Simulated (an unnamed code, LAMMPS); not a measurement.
# Settings and their price: glassy 75SiO2-10Al2O3-5Li2O-5CaO-5Cr2O3 (mol %) (130 atoms)

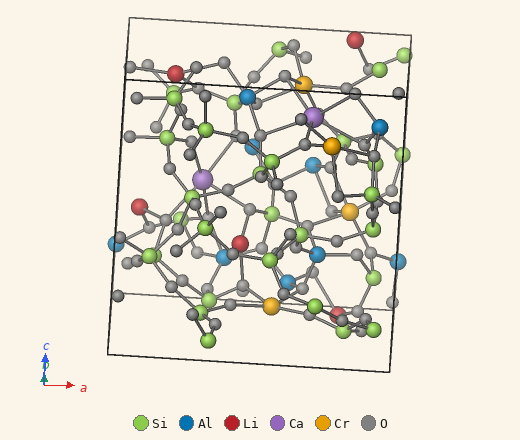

The cell (silicon green, aluminium blue, lithium red, calcium purple, chromium orange, oxygen grey). Bonds to atoms that aren't drawn are left out. Some periodic images of atoms are drawn too.

Density of this cell: 2.72 g/cm³. The cell holds 130 atoms: 30 Si, 8 Al, 4 Li, 2 Ca, 4 Cr and 82 O. Cell: a = 11.797 Å, b = 11.797 Å, c = 11.797 Å, α = 90.0°, β = 90.0°, γ = 90.0°. 130 atoms (30 Si, 8 Al, 4 Li, 2 Ca, 4 Cr, 82 O) placed at random at 2.52 g/cm³, melted at 4000 K for 10 ps at fixed volume with the Morse and Coulomb pair potential with partial charges (Pedone, Malavasi, Menziani, Cormack and Segre, J. Phys. Chem. B 110, 11780 (2006)). Quenched from 4000 K to 300 K at 1000 K/ps and fixed volume, held 10 ps at zero pressure, then minimised at fixed cell.

Geometry: as in the input.

Reference run: Kohn-Sham DFT, PBE, PAW (set soft_2), plane waves (unnamed code), cutoff 420 eV, Γ point, fermi-dirac smearing of 0.025 eV, spin polarised, started with 4 parallel moments, ending at 12.0 μB in the cell.

| Item | Value |
| --- | --- |
| r.m.s. force component | 0.9249 eV/Å |
| pressure | 6.565 GPa |
| gap (highest filled to lowest empty level) | 0.2087 eV |
| SCF cycles | 24 |
| time | 34 s on 8 threads of Intel Xeon Platinum 8559C (Emerald Rapids), shared host |

**Question.** The same geometry is run again with each of these changes. How far do the results move, and how long does each run take?
- cutoff 600 eV
- functional RPBE
- functional LDA
- k-mesh 2×2×2
- cutoff 250 eV

Differences are against the plane-wave reference (Kohn-Sham DFT, PBE, PAW (set soft_2), plane waves), whose r.m.s. force component is 0.925 eV/Å. Energies are set beside the reference only for runs with its functional, potentials and electron count. The program adds a Pulay correction for the finite basis to its stress, so pressure follows the cutoff otherwise than in a code without one. Times are for 8 threads of Intel Xeon Platinum 8559C (Emerald Rapids), shared host. The reference's time includes ELF and grids, which some other runs skip.

| run | Δ force, r.m.s. (meV/Å) | share of r.m.s. force (%) | Δ energy (meV/atom) | Δ pressure (GPa) | Δ gap (eV) | cycles | time | host memory (GiB) | moment (μB) |
| --- | --- | --- | --- | --- | --- | --- | --- | --- | --- |
| reference | - | - | - | - | - | 24 | 34 s | 4.4 | 12.0 |
| cutoff 600 eV | 0.651 | 0.0704 | -3.92 | 0.0094 | 4.0e-4 | 24 | 52 s | 6.9 | 12.0 |
| functional RPBE | 63.9 | 6.91 | - | 3.45 | 0.0229 | 29 | 43 s | 4.4 | 12.0 |
| functional LDA | 169 | 18.3 | - | -7.71 | -0.087 | 30 | 35 s | 4.2 | 12.0 |
| k-mesh 2×2×2 | 1.55 | 0.167 | -0.480 | 0.0077 | -0.013 | 24 | 4.7 min | 12 | 12.0 |
| cutoff 250 eV | 201 | 21.7 | 1237 | 1.94 | -0.0178 | 30 | 19 s | 2.4 | 12.0 |

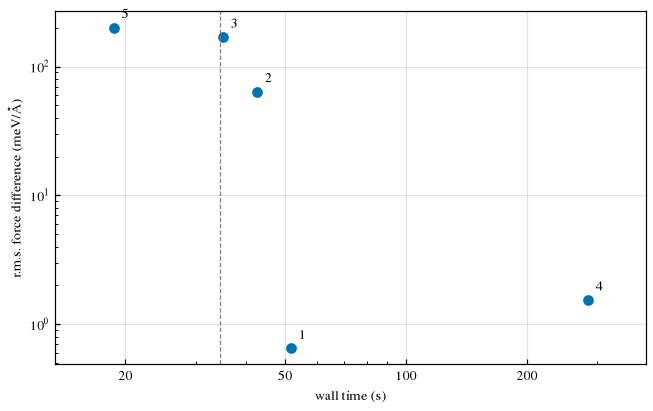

Force difference from the reference against wall time; the dashed line marks the reference's time. Points: 1 cutoff 600 eV; 2 functional RPBE; 3 functional LDA; 4 k-mesh 2×2×2; 5 cutoff 250 eV.

Among the changes of functional, dispersion, potentials or spin set against this reference, functional LDA moves the forces most, by 169 meV/Å r.m.s. (18 %). Among numerical settings the force difference runs from 0.65 meV/Å (cutoff 600 eV) to 201 meV/Å (cutoff 250 eV). In the spin-polarised runs the search for a state of lower energy was switched off. The run was spin polarised, started with 4 parallel moments, ending at 12.0 μB in the cell; that starting order needn't be the real material's, and it bears on forces, charges and levels. Without a Hubbard term or exact exchange, open shells on Cr are likely too delocalised.

[Hosts, paths, dates, database ids (printed as entryN), source tags and the programs' standing remarks are cut or masked in the printed files.]
